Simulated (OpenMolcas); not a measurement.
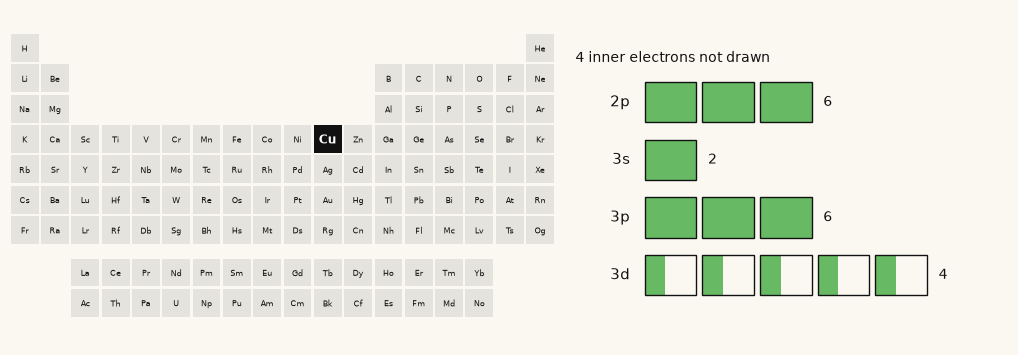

Figure 1. Left, the place of copper in the periodic table; right, the outer shells of the leading configuration of the lowest level: a box for each of the 2l + 1 orbitals, shaded by the share of the shell that is filled, with the electron count at the right.

# Multiconfigurational calculation, with input and output: Cu⁷⁺

Cu⁷⁺. Computed at this level: state-averaged SS-CASPT2, IPEA shift 0.2, imaginary shift 0.4 hartree, closed shells 2s 2p 3s 3p correlated, active space 4 electrons in the shell 3d, basis ANO-L-VQZP, non-relativistic scalar Hamiltonian, spin-orbit coupling by RASSI with atomic mean-field integrals (OpenMolcas).

## Input
```
&GATEWAY
Coord
1

Cu 0.0 0.0 0.0
Basis=ANO-L-VQZP
Group=XYZ
NoMove
AngMom=0.0 0.0 0.0
AMFI
&SEWARD
&RASSCF
FileOrb=start.orb
Symmetry=1
Spin=5
nActEl=4 0 0
Inactive=3 6
Ras2=5 0
CIRoot=5 5 1
SDav=5
CIMx=300
Iter=120 100
PrWF=0.3
OrbListing=Nothing
MaxOrb=0
Atom
>>> COPY $Project.JobIph JOB001
&RASSCF
FileOrb=start.orb
Symmetry=1
Spin=3
nActEl=4 0 0
Inactive=3 6
Ras2=5 0
CIRoot=35 35 1
SDav=45
CIMx=300
Iter=120 100
PrWF=0.3
OrbListing=Nothing
MaxOrb=0
Atom
>>> COPY $Project.JobIph JOB002
&RASSCF
FileOrb=start.orb
Symmetry=1
Spin=1
nActEl=4 0 0
Inactive=3 6
Ras2=5 0
CIRoot=28 28 1
SDav=50
CIMx=300
Iter=120 100
PrWF=0.3
OrbListing=Nothing
MaxOrb=0
Atom
>>> COPY $Project.JobIph JOB003
&RASSI
NrOfJobIphs=3 5 30 22
1 2 3 4 5
1 2 3 4 5 6 7 8 9 10 11 12 13 14 15 16 17 18 19 20 21 22 23 24 25 26 27
28 29 30
1 2 3 4 5 6 7 8 9 10 11 12 13 14 15 16 17 18 19 20 21 22
IphNames
JOB001
JOB002
JOB003
EJob
SpinOrbit
DIPRint=1.0
SOCoupling=1000.0
Subsets=2
MEES
Property=10
'ANGMOM' 1 'ANGMOM' 2 'ANGMOM' 3 'MLTPL  1' 1 'MLTPL  1' 2 'MLTPL  1' 3
'AMFI' 1 'AMFI' 2 'AMFI' 3 'MLTPL  2' 6
SOProperty=3
'ANGMOM' 1 'ANGMOM' 2 'ANGMOM' 3
>>> COPY JOB001 $Project.JobIph
&CASPT2
Multistate=5 1 2 3 4 5
NoMult
Frozen=1 0
IPEA=0.2
Imaginary=0.4
MaxIter=60
WThr=0.0 0.3 0.05
PrWF=0.5
NoMix
>>> COPY JOB002 $Project.JobIph
&CASPT2
Multistate=30 1 2 3 4 5 6 7 8 9 10 11 12 13 14 15 16 17 18 19 20 21 22
23 24 25 26 27 28 29 30
NoMult
Frozen=1 0
IPEA=0.2
Imaginary=0.4
MaxIter=60
WThr=0.0 0.3 0.05
PrWF=0.5
NoMix
>>> COPY JOB003 $Project.JobIph
&CASPT2
Multistate=22 1 2 3 4 5 6 7 8 9 10 11 12 13 14 15 16 17 18 19 20 21 22
NoMult
Frozen=1 0
IPEA=0.2
Imaginary=0.4
MaxIter=60
WThr=0.0 0.3 0.05
PrWF=0.5
NoMix
```

The file start.orb holds starting orbitals from an earlier step. A driver script formed the levels outside the program, from RASSI's spin-orbit matrix and the CASPT2 energies (for multi-state variants, the effective Hamiltonian), averaged over the components of each term or state. The log and the time are those of the CASPT2 step.

Command:
```bash
OMP_NUM_THREADS=1 MOLCAS_MEM=2252 MOLCAS_PROJECT=a pymolcas a.inp > a.log  # once for each step of the input, in one work folder
```

## Log (extracts)
```
--- CASPT2 ---
Orbital specifications:
      -----------------------

      Symmetry species                           1   2
                                                ag  au
      Frozen orbitals                            1   0
      Inactive orbitals                          2   6
      Active orbitals                            5   0
      Secondary orbitals                        37  33
      Deleted orbitals                           0   0
      Number of basis functions                 45  39
Type of calculation                        SS-CASPT2
      Fock operator                              state-specific
      IPEA shift                                 0.20
      Real shift                                 0.00
      Imaginary shift                            0.40
      The input orbitals will be transformed to quasi-canonical
Reference energy:       -1623.0132469198
      E2 (Non-variational):      -0.4765246889
      Shift correction:          -0.0004299478
      E2 (Variational):          -0.4769546367
      Total energy:           -1623.4902015566
      Residual norm:              0.0000001233
      Reference weight:           0.97075
      Contributions to the CASPT2 correlation energy
      Active & Virtual Only:         -0.0436361178
      One Inactive Excited:          -0.2321033961
      Two Inactive Excited:          -0.2007851751
Reference energy:       -1623.0132469198
      E2 (Non-variational):      -0.4765342890
      Shift correction:          -0.0004300925
      E2 (Variational):          -0.4769643815
      Total energy:           -1623.4902113014
      Residual norm:              0.0000001225
      Reference weight:           0.97075
      Contributions to the CASPT2 correlation energy
      Active & Virtual Only:         -0.0436361141
      One Inactive Excited:          -0.2321131826
      Two Inactive Excited:          -0.2007849923
::    CASPT2 Root  1     Total energy:  -1623.49020156
::    CASPT2 Root  2     Total energy:  -1623.49021130
::    CASPT2 Root  3     Total energy:  -1623.49014070
::    CASPT2 Root  4     Total energy:  -1623.49018486
::    CASPT2 Root  5     Total energy:  -1623.49014093
--- CASPT2 ---
Orbital specifications:
      -----------------------

      Symmetry species                           1   2
                                                ag  au
      Frozen orbitals                            1   0
      Inactive orbitals                          2   6
      Active orbitals                            5   0
      Secondary orbitals                        37  33
      Deleted orbitals                           0   0
      Number of basis functions                 45  39
Type of calculation                        SS-CASPT2
      Fock operator                              state-specific
      IPEA shift                                 0.20
      Real shift                                 0.00
      Imaginary shift                            0.40
      The input orbitals will be transformed to quasi-canonical
Reference energy:       -1622.8487740738
      E2 (Non-variational):      -0.4820420824
      Shift correction:          -0.0004191773
      E2 (Variational):          -0.4824612596
      Total energy:           -1623.3312353335
      Residual norm:              0.0000000662
      Reference weight:           0.97079
      Contributions to the CASPT2 correlation energy
      Active & Virtual Only:         -0.0470777924
      One Inactive Excited:          -0.2415720783
      Two Inactive Excited:          -0.1933922117
Reference energy:       -1622.8487740738
      E2 (Non-variational):      -0.4819922382
      Shift correction:          -0.0004189730
      E2 (Variational):          -0.4824112111
      Total energy:           -1623.3311852850
      Residual norm:              0.0000000643
      Reference weight:           0.97080
      Contributions to the CASPT2 correlation energy
      Active & Virtual Only:         -0.0470533651
      One Inactive Excited:          -0.2415893775
      Two Inactive Excited:          -0.1933494956
::    CASPT2 Root  1     Total energy:  -1623.33123533
::    CASPT2 Root  2     Total energy:  -1623.33118528
::    CASPT2 Root  3     Total energy:  -1623.33123678
::    CASPT2 Root  4     Total energy:  -1623.33117412
::    CASPT2 Root  5     Total energy:  -1623.33113105
::    CASPT2 Root  6     Total energy:  -1623.33128013
::    CASPT2 Root  7     Total energy:  -1623.33114643
::    CASPT2 Root  8     Total energy:  -1623.33121127
::    CASPT2 Root  9     Total energy:  -1623.33120163
::    CASPT2 Root 10     Total energy:  -1623.33128986
::    CASPT2 Root 11     Total energy:  -1623.33122664
::    CASPT2 Root 12     Total energy:  -1623.33035142
::    CASPT2 Root 13     Total energy:  -1623.33035240
::    CASPT2 Root 14     Total energy:  -1623.33035099
::    CASPT2 Root 15     Total energy:  -1623.32144332
::    CASPT2 Root 16     Total energy:  -1623.32155754
::    CASPT2 Root 17     Total energy:  -1623.32152236
::    CASPT2 Root 18     Total energy:  -1623.32121913
::    CASPT2 Root 19     Total energy:  -1623.32159571
::    CASPT2 Root 20     Total energy:  -1623.32149564
::    CASPT2 Root 21     Total energy:  -1623.32142031
::    CASPT2 Root 22     Total energy:  -1623.30151768
::    CASPT2 Root 23     Total energy:  -1623.30122851
::    CASPT2 Root 24     Total energy:  -1623.30124324
::    CASPT2 Root 25     Total energy:  -1623.30109410
::    CASPT2 Root 26     Total energy:  -1623.30101507
::    CASPT2 Root 27     Total energy:  -1623.30144637
::    CASPT2 Root 28     Total energy:  -1623.30162862
::    CASPT2 Root 29     Total energy:  -1623.30106567
::    CASPT2 Root 30     Total energy:  -1623.30150949
--- CASPT2 ---
Orbital specifications:
      -----------------------

      Symmetry species                           1   2
                                                ag  au
      Frozen orbitals                            1   0
      Inactive orbitals                          2   6
      Active orbitals                            5   0
      Secondary orbitals                        37  33
      Deleted orbitals                           0   0
      Number of basis functions                 45  39
Type of calculation                        SS-CASPT2
      Fock operator                              state-specific
      IPEA shift                                 0.20
      Real shift                                 0.00
      Imaginary shift                            0.40
      The input orbitals will be transformed to quasi-canonical
Reference energy:       -1622.7668579696
      E2 (Non-variational):      -0.4834598106
      Shift correction:          -0.0004017877
      E2 (Variational):          -0.4838615983
      Total energy:           -1623.2507195679
      Residual norm:              0.0000000550
      Reference weight:           0.97113
      Contributions to the CASPT2 correlation energy
      Active & Virtual Only:         -0.0477333177
      One Inactive Excited:          -0.2471987651
      Two Inactive Excited:          -0.1885277278
Reference energy:       -1622.7668579696
      E2 (Non-variational):      -0.4834979898
      Shift correction:          -0.0004021304
      E2 (Variational):          -0.4839001202
      Total energy:           -1623.2507580899
      Residual norm:              0.0000000569
      Reference weight:           0.97112
      Contributions to the CASPT2 correlation energy
      Active & Virtual Only:         -0.0477380402
      One Inactive Excited:          -0.2472412932
      Two Inactive Excited:          -0.1885186564
::    CASPT2 Root  1     Total energy:  -1623.25071957
::    CASPT2 Root  2     Total energy:  -1623.25075809
::    CASPT2 Root  3     Total energy:  -1623.25108055
::    CASPT2 Root  4     Total energy:  -1623.25077309
::    CASPT2 Root  5     Total energy:  -1623.25048151
::    CASPT2 Root  6     Total energy:  -1623.25127799
::    CASPT2 Root  7     Total energy:  -1623.25087820
::    CASPT2 Root  8     Total energy:  -1623.25036264
::    CASPT2 Root  9     Total energy:  -1623.25036583
::    CASPT2 Root 10     Total energy:  -1623.25091313
::    CASPT2 Root 11     Total energy:  -1623.25167110
::    CASPT2 Root 12     Total energy:  -1623.25166920
::    CASPT2 Root 13     Total energy:  -1623.25120285
::    CASPT2 Root 14     Total energy:  -1623.25762092
::    CASPT2 Root 15     Total energy:  -1623.25656241
::    CASPT2 Root 16     Total energy:  -1623.25639731
::    CASPT2 Root 17     Total energy:  -1623.25689634
::    CASPT2 Root 18     Total energy:  -1623.25658429
::    CASPT2 Root 19     Total energy:  -1623.25648081
::    CASPT2 Root 20     Total energy:  -1623.25681525
::    CASPT2 Root 21     Total energy:  -1623.25659333
::    CASPT2 Root 22     Total energy:  -1623.25694321
```

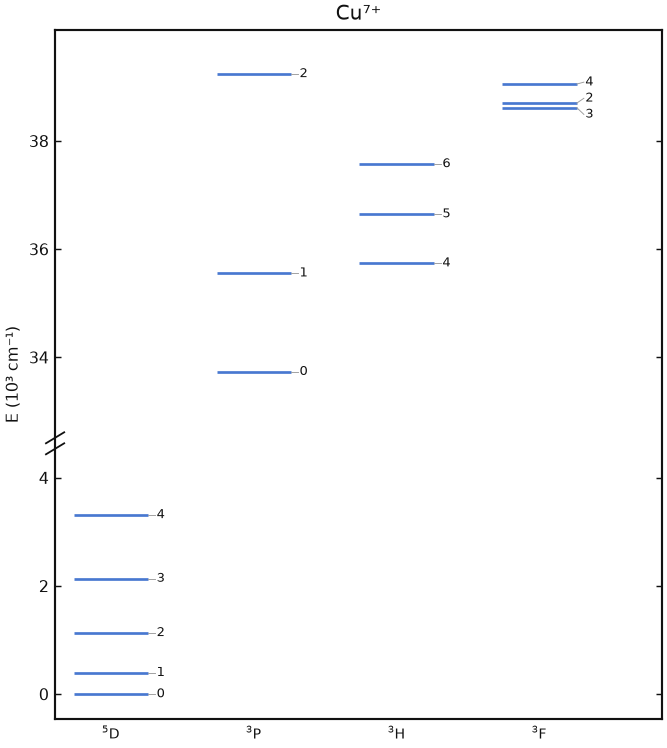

Figure 2. Level diagram of Cu VIII (Cu⁷⁺). The lowest level is 3d⁴ ⁵D₀. The first excited level, 3d⁴ ⁵D₁, lies at 394 cm⁻¹. The ground term spreads over 3,310 cm⁻¹ in the order J = 0, 1, 2, 3, 4, a normal multiplet. All levels drawn have even parity, so no electric dipole line joins them. The leading LS term holds 97 % of a level on average. Spin-orbit coupling puts the ground level 2,190 cm⁻¹ below the lowest spin-free term.

| Configuration | Level | E (cm⁻¹) | Landé g |
| --- | --- | --- | --- |
| 3d⁴ | ⁵D₀ | 0 | – |
| 3d⁴ | ⁵D₁ | 394 | 1.501 |
| 3d⁴ | ⁵D₂ | 1,133 | 1.501 |
| 3d⁴ | ⁵D₃ | 2,135 | 1.501 |
| 3d⁴ | ⁵D₄ | 3,313 | 1.500 |
| 3d⁴ | ³P₀ | 33,730 | – |
| 3d⁴ | ³P₁ | 35,550 | 1.501 |
| 3d⁴ | ³H₄ | 35,740 | 0.823 |
| 3d⁴ | ³H₅ | 36,650 | 1.040 |
| 3d⁴ | ³H₆ | 37,570 | 1.166 |
| 3d⁴ | ³F₃ | 38,620 | 1.046 |
| 3d⁴ | ³F₂ | 38,700 | 0.668 |
| 3d⁴ | ³F₄ | 39,050 | 1.213 |
| 3d⁴ | ³P₂ | 39,240 | 1.499 |

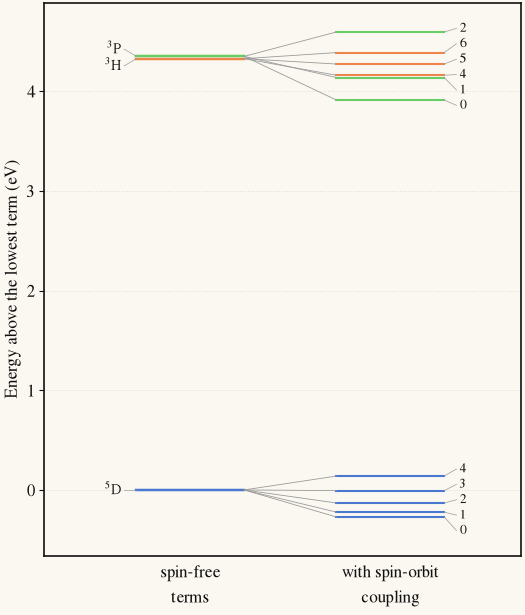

Figure 3. Terms of Cu⁷⁺ (copper, Z = 29) without and with spin-orbit coupling; numbers at the right are J. ⁵D (at 0) splits over 0.411 eV into J = 0, 1, 2, 3, 4 from the bottom up (normal); ³H (at 4.33 eV) splits over 0.227 eV into J = 4, 5, 6 from the bottom up (normal); ³P (at 4.35 eV) splits over 0.683 eV into J = 0, 1, 2 from the bottom up (normal). The ground level lies 0.271 eV below the lowest term.

## Results in brief

- outcome: converged; degenerate states are split by up to 287 cm⁻¹
- lowest level: 3d⁴ ⁵D₀
- first excited level: 3d⁴ ⁵D₁, 394 cm⁻¹
- energy of the lowest spin-free term: −1623.49018 hartree
- energy of the lowest spin-orbit level: −1623.50015 hartree
- CASPT2 correlation energy: −0.4769 hartree
- largest spread among components of a term: 287.2 cm⁻¹
- lowest reference weight: 0.967
- hardware: 1 thread of Intel Xeon (Granite Rapids), 10 GiB of memory available, shared host
- wall time: 16 s

## Remarks

The components of ¹I, which symmetry makes degenerate, are split by 287 cm⁻¹ in CASPT2, and those of 3 more by over 50 cm⁻¹. This is an artefact; the levels of such states rest on averages and are uncertain by about as much. To bear in mind: only configurations of the active space are included; spin-free states above about 59,000 cm⁻¹ are left out of the spin-orbit step; levels of higher terms that fall inside the range are not drawn.
